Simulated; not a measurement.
**Band-structure calculation, with input and output: HfZr₂Te₆**

HfZr₂Te₆ (R-3, 9 atoms in the cell), computed with DFT PBE, scalar-relativistic, plane waves, PAW, no spin polarisation.

The structure was made by a generator, so it may or may not be a known phase. Figures and captions count atoms from 1; the log counts them from 0 in places.

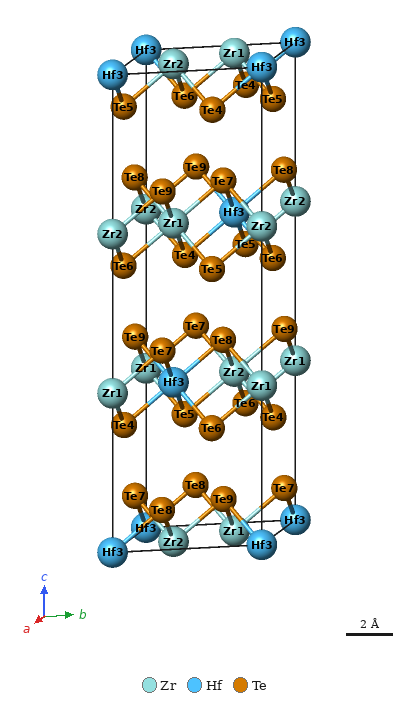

Figure 1. The structure (ball-and-stick view of the cell 3 times as large as that of the calculation, set on its symmetry axes, seen slightly off an axis; atoms are numbered from 1 in the order of the input). Near neighbours in the crystal (not all of them lie inside the picture): Zr has 6 Te at 2.92 Å; Hf has 6 Te at 2.90 Å; Te has 1 Hf at 2.90 Å and 2 Zr at 2.92 Å.

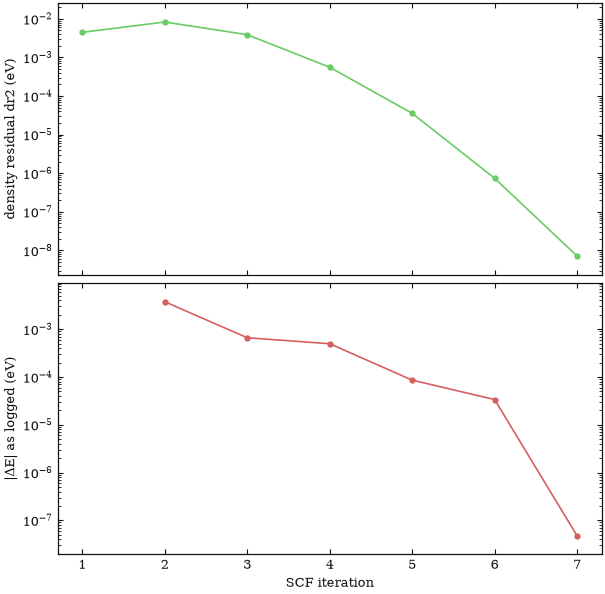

Figure 2. Convergence of the self-consistent field: density residual dr2 and size of the energy change against the SCF iteration. The residual falls almost steadily, with no more than small rises.

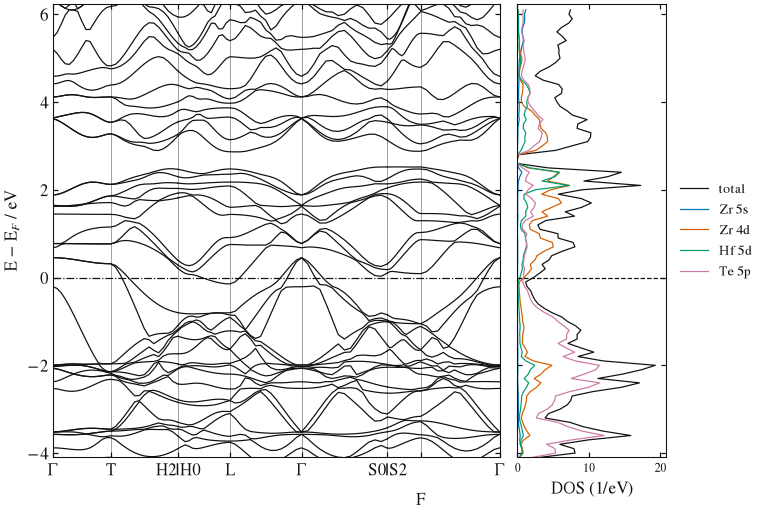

Figure 3. Band structure along Γ–T–H2|H0–L–Γ–S0|S2–F–Γ and density of states (projected on Löwdin-orthogonalised atomic shells), with energies from the Fermi level. Bands cross the Fermi level: a metal at this level of theory.

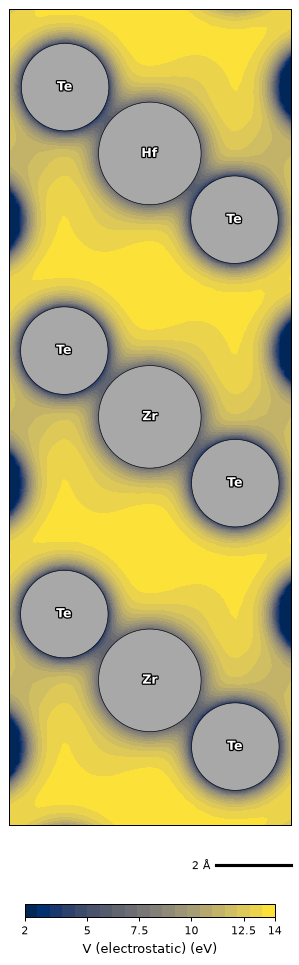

Figure 4. Electrostatic potential (local pseudopotential plus Hartree) felt by an electron on the (100) plane of the conventional cell. Grey discs, where drawn, cover atomic cores. Outside the cores the potential energy rises away from the atoms and is highest about 2.9 Å from the nearest atoms; outside the discs it spans about 11 eV, and its zero is arbitrary. In a PAW calculation such maps are meaningful between the atoms, not at the nuclei.

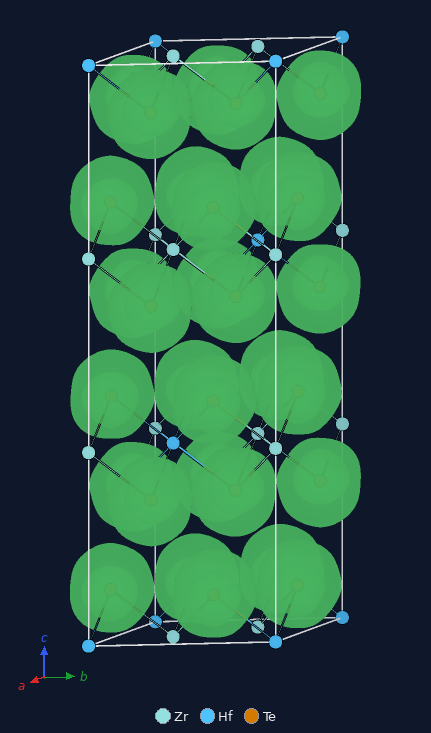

Figure 5. Isosurface of the ELF at 0.55 (green), seen slightly off an axis. Only the valence region is drawn (cores and ρ < 0.01 e/Å³ removed). Sticks mark near contacts. The outline is the cell set on symmetry axes. Along the contacts the grid gives the following. Hf–Te (2.90 Å): the ELF is about 0.55 at the midpoint (no shared pair; the contact is polar). Zr–Te (2.92 Å): the ELF is about 0.55 at the midpoint (a polar contact without a shared pair, in a metal).

The input that produced these results follows, with the program's output.

### Input file
```yaml
crystal:
  lattice:
    - [3.4468150953, 1.9900196231, 7.1034947362]
    - [-3.4468150953, 1.9900196231, 7.1034947362]
    - [0.0, -3.9800392462, 7.1034947362]
  atoms:
    - { symbol: Zr, position: [0.3333124482, 0.3333124482, 0.3333124482] }
    - { symbol: Zr, position: [0.6666875518, 0.6666875518, 0.6666875518] }
    - { symbol: Hf, position: [0.0, 0.0, 0.0] }
    - { symbol: Te, position: [0.9161153068, 0.5849389297, 0.2473917354] }
    - { symbol: Te, position: [0.5849389297, 0.2473917354, 0.9161153068] }
    - { symbol: Te, position: [0.2473917354, 0.9161153068, 0.5849389297] }
    - { symbol: Te, position: [0.4150610703, 0.7526082646, 0.0838846932] }
    - { symbol: Te, position: [0.0838846932, 0.4150610703, 0.7526082646] }
    - { symbol: Te, position: [0.7526082646, 0.0838846932, 0.4150610703] }
basis:
  ecutwfc: 420
kpoints:
  mp_grid: { grid: [6, 6, 6] }
  band_path:
    path:
      - [[0.0, 0.0, 0.0], [-0.5, -0.5, -0.5], [-0.5, -0.21898806, -0.78101194]]
      - [[-0.21898806, 0.21898806, -0.5], [0.0, 0.0, -0.5], [0.0, 0.0, 0.0], [0.0, 0.35949403, -0.35949403]]
      - [[-0.35949403, 0.0, -0.64050597], [-0.5, 0.0, -0.5], [0.0, 0.0, 0.0]]
    npoints: 14
hamiltonian:
  xc: pbe
scf:
  occupations: { method: gaussian, width: 0.1 }
  n_extra_bands: 22
output:
  forces: true
  stress: true
  eigenvalues: true
  populations: true
  dos: { projected: true, de: 0.02, nscf_kmesh: { grid: [8, 8, 8] } }
  bader: true
  write_density: true
  write_potential: true
  elf: true
  volumetric_format: npy
```

Run as:
```bash
dft run input.yaml --threads 1 --pin off --max-ram 2560MiB --backend cpu --events-out ev --progress --plain --runs-dir out
```

### Log
```
scf.n_extra_bands = 22 over 73 filled bands (N_el = 146.0): the run solves 95 bands
Engine: dft, x86_64-unknown-linux-gnu
Pseudopotentials: kind: paw
Pseudopotential: Zr, paw, valence charge 12, recommended cutoff 420 eV (normal), Zr.paw
Pseudopotential: Hf, paw, valence charge 26, recommended cutoff 420 eV (normal), Hf.paw
Pseudopotential: Te, paw, valence charge 16, recommended cutoff 420 eV (normal), Te.paw
Functional definition: PBE
  parameter kappa = 0.804
  parameter beta = 0.06672455060314922
  exchange = pbe_x(kappa = kappa, mu = beta*pi^2/3)
  correlation = pbe_c(beta = beta)
Crystal: 9 atoms, lattice volume = 292.347 Å³
Basis set: ecut = 420 eV, 5771 PW (Γ), exchange–correlation on 120×120×120 points (8 copies of the dense FFT grid, shifted against one another)
Bands: 95, of which v1, the nominal top of the filled ones, is band 73 counted from 1 (72 counted from 0)
Symmetry: 6 space group operations
Space group: R-3 (ITA 148), of the structure as read, at distance tolerance 6.6e-5 Å
k-points: 40 of 216
Non-local potential: Zr, projectors of the file, l = 0: 3, l = 1: 2, l = 2: 2, l = 3: 2
Non-local potential: Hf, projectors of the file, l = 0: 3, l = 1: 2, l = 2: 2, l = 3: 3
Non-local potential: Te, projectors of the file, l = 0: 2, l = 1: 2, l = 2: 2, l = 3: 2
PAW form: soft (Blöchl's): semilocal exchange-correlation on the pseudo side does not see the compensation charge
PAW one-centre angular grid: Zr, 590 points (default); XC on 64 Gauss nodes
PAW one-centre angular grid: Hf, 590 points (default); XC on 64 Gauss nodes
PAW one-centre angular grid: Te, 590 points (default); XC on 64 Gauss nodes
Initial density: superposition of atomic densities (neutral atoms: chi_scale 0, normalization atom), corrected by the library's trained network
Initial wavefunctions: pseudopotential atomic-orbital guess
Functional: x = pbe(κ = 0.804, μ = 0.2195149727645171), c = pbe(β = 0.06672455060314922)
SCF iter   1: F=—  HF=-65976.621250 eV  |F-HF|=—  |Δ(HF+E_count)|=         —  Δρ=1.44e-3  dr2=4.47e-3  ethr=1.77e-3  ⟨swp⟩=6.1  Hψ=14202  notcnv=0  defer=61
preconditioner: auto → LDOS  [metal: Δε(μ)=0.082 eV  Ē_g=9.819 eV  σ=0.100 eV  W_gap=0.43  n_scr=70 (ndim 8)  ℏωp=17.1 eV  f_vac=0.069  D(μ)=1.85/eV (n_scr^D=2)  β→1.0]
SCF iter   2: F=—  HF=-65976.625006 eV  |F-HF|=—  |Δ(HF+E_count)|=   3.76e-3  Δρ=7.14e-4  dr2=8.26e-3  ethr=3.06e-6  ⟨swp⟩=2.9  Hψ=7688  notcnv=0  defer=116
SCF iter   3: F=—  HF=-65976.624343 eV  |F-HF|=—  |Δ(HF+E_count)|=   6.63e-4  Δρ=4.83e-4  dr2=3.88e-3  ethr=3.06e-6  ⟨swp⟩=2.0  Hψ=5343  notcnv=0  defer=116
SCF iter   4: F=—  HF=-65976.623846 eV  |F-HF|=—  |Δ(HF+E_count)|=   4.97e-4  Δρ=1.72e-4  dr2=5.57e-4  ethr=2.66e-6  ⟨swp⟩=2.0  Hψ=3857  notcnv=0  defer=116
SCF iter   5: F=—  HF=-65976.623760 eV  |F-HF|=—  |Δ(HF+E_count)|=   8.60e-5  Δρ=4.62e-5  dr2=3.57e-5  ethr=3.82e-7  ⟨swp⟩=2.0  Hψ=3979  notcnv=0  defer=116
SCF iter   6: F=—  HF=-65976.623726 eV  |F-HF|=—  |Δ(HF+E_count)|=   3.37e-5  Δρ=7.77e-6  dr2=7.41e-7  ethr=2.44e-8  ⟨swp⟩=2.0  Hψ=3981  notcnv=0  defer=116
SCF iter   7: F=-65976.623726 eV  HF=-65976.623726 eV  |F-HF|=1.30e-9  |Δ(HF+E_count)|=   4.76e-8  Δρ=1.36e-6  dr2=7.19e-9  ethr=6.85e-11  ⟨swp⟩=13.8  Hψ=28110  notcnv=0
SCF 1 converged in 7 iterations: F = -65976.623726 eV  dr2 = 7.19e-9
  greatest PAW one-centre occupation: 0.998 electrons in one spin orbital (limit 2), on the Hf atom at site 2 (counted from 0), in its partial waves of l = 0
NSCF: frozen V_eff on 101 k-points
NSCF: frozen V_eff on 90 k-points
SCF converged after 7 iterations
Free energy (F): -65976.623726 eV
Harris-Foulkes:  -65976.623726 eV  (|F-HF|=1.30e-9)
Internal energy: -65976.614471 eV  (E = F + TS)
E sigma→0 (E₀):  -65976.619098 eV
Entropy (-TS):   -0.009255 eV (-1.028 meV/atom)
Fermi energy:    9.237615 eV
--- Per-component energies (eV) ---
  E_band       = -2068.908395
  E_kinetic    = 2165.120207
  E_local      = -18209.583371  (includes V_loc(G=0)·N_el)
  E_nonlocal   = -2946.200191
  E_hartree    = 9604.478862
  E_xc         = -1367.337815
  E_vxc        = -1270.525384  (∫ρ·V_xc dr)
  E_paw        = -40809.553668  (= ΣΔE_a)
  E_vpaw       = -1016.684362  (= ΣTr[D̂ρ^β])
  E_aug_tail   = -0.001138  (compensation charges beyond the density's cutoff)
  E_ewald      = -14413.537357
  E_smearing   = -0.009255  (= −TS)
  E_closure    = 0.000000  (closes the sum)
  Σ components = -65976.623726   (vs F -65976.623726, Δ=0.00e0)
--- Forces (eV/Å), atoms counted from 1 ---
  atom   1  Zr     0.00000000     0.00000000     0.00000166
  atom   2  Zr    -0.00000000    -0.00000000    -0.00000166
  atom   3  Hf     0.00000000     0.00000000     0.00000000
  atom   4  Te    -0.00042026     0.00062215     0.00239782
  atom   5  Te     0.00074893     0.00005288     0.00239782
  atom   6  Te    -0.00032866    -0.00067503     0.00239782
  atom   7  Te    -0.00074893    -0.00005288    -0.00239782
  atom   8  Te     0.00042026    -0.00062215    -0.00239782
  atom   9  Te     0.00032866     0.00067503    -0.00239782
  max |Σ_I F_I| component: 1.19e-18 eV/Å
--- Stress (GPa, compression-positive) ---
        0.000294       0.000000      -0.000000
       -0.000000       0.000294       0.000000
       -0.000000       0.000000      -0.015013
  P = ⅓ Tr σ = -0.0048 GPa (-0.048 kbar)
--- Band table (eV; the first three rows and the last of 40) ---
  k-point 0: bands = ["-53.6038", "-40.4480", "-40.4439", "-27.0623", "-27.0615", "-27.0615", "-27.0596", "-27.0596", "-27.0585", "-27.0576", "-27.0575", "-27.0575", "-27.0573", "-27.0573", "-27.0550", "-27.0441", "-27.0441", "-27.0437", "-27.0437", "-27.0434", "-27.0432", "-27.0426", "-27.0426", "-27.0418", "-27.0418", "-27.0416", "-27.0416", "-27.0339", "-27.0329", "-27.0309", "-27.0309", "-27.0308", "-27.0308", "-22.2393", "-22.2393", "-22.1944", "-18.4906", "-18.4906", "-18.4444", "-18.4433", "-18.4433", "-18.4232", "-3.5946", "-3.5866", "-3.5663", "-3.5663", "-3.5656", "-3.5642", "-3.5642", "-2.5555", "-1.4348", "-1.0984", "-1.0984", "-1.0904", "-1.0904", "4.5182", "5.3571", "5.6639", "5.6639", "5.7157", "5.7194", "5.7194", "6.7111", "6.8623", "7.1698", "7.1698", "7.2054", "7.2054", "7.2445", "7.2445", "9.0275", "9.6908", "9.6908", "9.9170", "10.0131", "10.0131", "10.6846", "10.8604", "10.8820", "10.8820", "11.1208", "11.1208", "12.8611", "12.8611", "12.8730", "12.8730", "13.3532", "13.3532", "13.6515", "13.8249", "14.4397", "14.7106", "15.5554", "15.5554", "15.7686"]
  k-point 1: bands = ["-53.6038", "-40.4477", "-40.4442", "-27.0625", "-27.0614", "-27.0614", "-27.0596", "-27.0593", "-27.0590", "-27.0580", "-27.0576", "-27.0574", "-27.0571", "-27.0567", "-27.0553", "-27.0442", "-27.0442", "-27.0440", "-27.0436", "-27.0434", "-27.0432", "-27.0425", "-27.0424", "-27.0419", "-27.0417", "-27.0417", "-27.0413", "-27.0337", "-27.0327", "-27.0311", "-27.0310", "-27.0308", "-27.0308", "-22.2393", "-22.2393", "-22.1944", "-18.4917", "-18.4883", "-18.4457", "-18.4434", "-18.4420", "-18.4243", "-3.5946", "-3.5866", "-3.5663", "-3.5662", "-3.5656", "-3.5644", "-3.5642", "-2.4620", "-1.4183", "-1.2018", "-1.1819", "-1.1131", "-1.0558", "4.6345", "5.0433", "5.3063", "5.6436", "5.6905", "6.2125", "6.4170", "6.7499", "6.8390", "7.0002", "7.0665", "7.1342", "7.2645", "7.3842", "7.4987", "8.7626", "8.9696", "9.1604", "9.9685", "10.2074", "10.3975", "10.5099", "10.5705", "10.8574", "11.2289", "11.2837", "11.4730", "12.3691", "12.4899", "12.7034", "12.8804", "13.4593", "13.6304", "14.1674", "14.4628", "14.5654", "14.6121", "15.0279", "15.3705", "15.7787"]
  k-point 2: bands = ["-53.6038", "-40.4471", "-40.4448", "-27.0630", "-27.0613", "-27.0608", "-27.0597", "-27.0591", "-27.0589", "-27.0586", "-27.0576", "-27.0575", "-27.0570", "-27.0559", "-27.0559", "-27.0445", "-27.0443", "-27.0442", "-27.0435", "-27.0434", "-27.0433", "-27.0425", "-27.0421", "-27.0419", "-27.0417", "-27.0417", "-27.0410", "-27.0331", "-27.0323", "-27.0316", "-27.0311", "-27.0310", "-27.0308", "-22.2393", "-22.2392", "-22.1943", "-18.4939", "-18.4830", "-18.4512", "-18.4419", "-18.4382", "-18.4274", "-3.5947", "-3.5865", "-3.5664", "-3.5662", "-3.5656", "-3.5646", "-3.5641", "-2.1997", "-1.4345", "-1.3691", "-1.3204", "-1.2049", "-1.0398", "4.6413", "5.0911", "5.5003", "5.5562", "5.7180", "6.5459", "6.5918", "6.7150", "6.8604", "6.9274", "7.1053", "7.2131", "7.5976", "7.7124", "7.8335", "7.8727", "8.3106", "8.8186", "9.6004", "9.9778", "10.3265", "10.6311", "10.8794", "10.9682", "11.3927", "11.5444", "11.6307", "12.1608", "12.5467", "12.5978", "12.8109", "13.4702", "13.5306", "13.8801", "14.2395", "14.8716", "15.1324", "15.3873", "15.4739", "15.6422"]
  k-point 39: bands = ["-53.6038", "-40.4480", "-40.4439", "-27.0620", "-27.0619", "-27.0619", "-27.0593", "-27.0593", "-27.0582", "-27.0578", "-27.0575", "-27.0575", "-27.0572", "-27.0572", "-27.0552", "-27.0440", "-27.0440", "-27.0438", "-27.0437", "-27.0437", "-27.0429", "-27.0424", "-27.0424", "-27.0420", "-27.0419", "-27.0419", "-27.0413", "-27.0335", "-27.0334", "-27.0309", "-27.0309", "-27.0308", "-27.0308", "-22.2393", "-22.2393", "-22.1944", "-18.4906", "-18.4906", "-18.4444", "-18.4433", "-18.4433", "-18.4232", "-3.5947", "-3.5866", "-3.5663", "-3.5663", "-3.5659", "-3.5642", "-3.5642", "-2.3421", "-1.7589", "-1.1006", "-1.1006", "-1.0876", "-1.0876", "5.1408", "5.5895", "5.6324", "5.7375", "5.7375", "5.7809", "5.7809", "6.9178", "7.0192", "7.0192", "7.0564", "7.0869", "7.0900", "7.0900", "7.2713", "7.2713", "9.5529", "9.5529", "10.0047", "10.0047", "10.3897", "10.6779", "10.9463", "11.0986", "11.0986", "11.3613", "11.3613", "12.5142", "12.5142", "12.7749", "12.7749", "13.3545", "13.3545", "13.6257", "13.9937", "14.0607", "15.4190", "16.2603", "16.2603", "16.4301"]
--- Löwdin populations: 9 sites ---
  site symbol       q [e]
     0     Zr     11.5266
     1     Zr     11.5266
     2     Hf     25.5873
     3     Te     16.1507
     4     Te     16.1507
     5     Te     16.1507
     6     Te     16.1507
     7     Te     16.1507
     8     Te     16.1507
  spilling = 0.003120 (of n_electrons = 146.000000)
--- Bader charges: 9 sites ---
  site symbol  charge [e]  shift [e]
     0     Zr      1.6342     0.0001
     1     Zr      1.6341     0.0001
     2     Hf      1.6762     0.0003
     3     Te     -0.8241     0.0001
     4     Te     -0.8241     0.0001
     5     Te     -0.8241     0.0001
     6     Te     -0.8241     0.0001
     7     Te     -0.8241     0.0001
     8     Te     -0.8241     0.0001
  estimated error of the sums over rays = 9.6e-4 e
```

### File bader_charges.tsv
```
# site	symbol	x_ang	y_ang	z_ang	partial_charge_e	electrons	volume_ang3	relative_density_drop	shared_charge_e	partial_wave_shift_e
# quadrature_error_electrons = 9.6e-4
0	Zr	0.0000	0.0000	7.1030	1.63417	38.36583	15.73	-	1.63417	0.00010
1	Zr	0.0000	0.0000	14.2074	1.63412	38.36588	15.73	-	1.63412	0.00010
2	Hf	0.0000	0.0000	0.0000	1.67616	70.32384	15.73	-	1.67616	0.00029
3	Te	1.1415	2.0025	12.4201	-0.82406	52.82406	40.86	-	-0.82406	0.00008
4	Te	1.1635	-1.9898	12.4201	-0.82407	52.82407	40.86	-	-0.82407	0.00008
5	Te	-2.3050	-0.0127	12.4201	-0.82405	52.82405	40.86	-	-0.82405	0.00008
6	Te	-1.1635	1.9898	8.8904	-0.82408	52.82408	40.86	-	-0.82408	0.00008
7	Te	-1.1415	-2.0025	8.8904	-0.82407	52.82407	40.86	-	-0.82407	0.00008
8	Te	2.3050	0.0127	8.8904	-0.82408	52.82408	40.86	-	-0.82408	0.00008
```

### File populations.tsv
```
# site	symbol	l	j	q
# orbitals = lowdin
# n_electrons = 146.000000
# spilling = 0.003120
0	Zr	0_4S	-	1.974086
0	Zr	0_5S	-	0.595696
0	Zr	1_4P	-	5.996434
0	Zr	2_4D	-	2.960361
1	Zr	0_4S	-	1.974086
1	Zr	0_5S	-	0.595696
1	Zr	1_4P	-	5.996434
1	Zr	2_4D	-	2.960361
2	Hf	0_5S	-	1.981271
2	Hf	0_6S	-	0.676119
2	Hf	1_5P	-	5.996757
2	Hf	2_5D	-	2.934466
2	Hf	3_4F	-	13.998685
3	Te	0_5S	-	1.815851
3	Te	1_5P	-	4.337428
3	Te	2_4D	-	9.997404
4	Te	0_5S	-	1.815851
4	Te	1_5P	-	4.337428
4	Te	2_4D	-	9.997404
5	Te	0_5S	-	1.815851
5	Te	1_5P	-	4.337428
5	Te	2_4D	-	9.997404
6	Te	0_5S	-	1.815851
6	Te	1_5P	-	4.337428
6	Te	2_4D	-	9.997404
7	Te	0_5S	-	1.815851
7	Te	1_5P	-	4.337428
7	Te	2_4D	-	9.997404
8	Te	0_5S	-	1.815851
8	Te	1_5P	-	4.337428
8	Te	2_4D	-	9.997404
```

### Summary

| quantity | value |
| --- | --- |
| outcome | converged |
| space group (tolerance 0.01 Å) | R-3 (148) |
| electrons treated | 146 |
| free energy | −65976.6237 eV |
| Fermi energy | 9.238 eV |
| gap on the k-point mesh | none (metallic) |
| pressure | 0.00 GPa |
| largest force (length of the vector) | 0.003 eV/Å |
| hardware | 1 thread of Intel Xeon @ 2.50GHz (Skylake/Cascade Lake), 128 GiB of memory available, shared host |
| wall time | 6.4 min |
| peak memory | 1.9 GiB |

Spin–orbit coupling is left out, which matters for Hf.
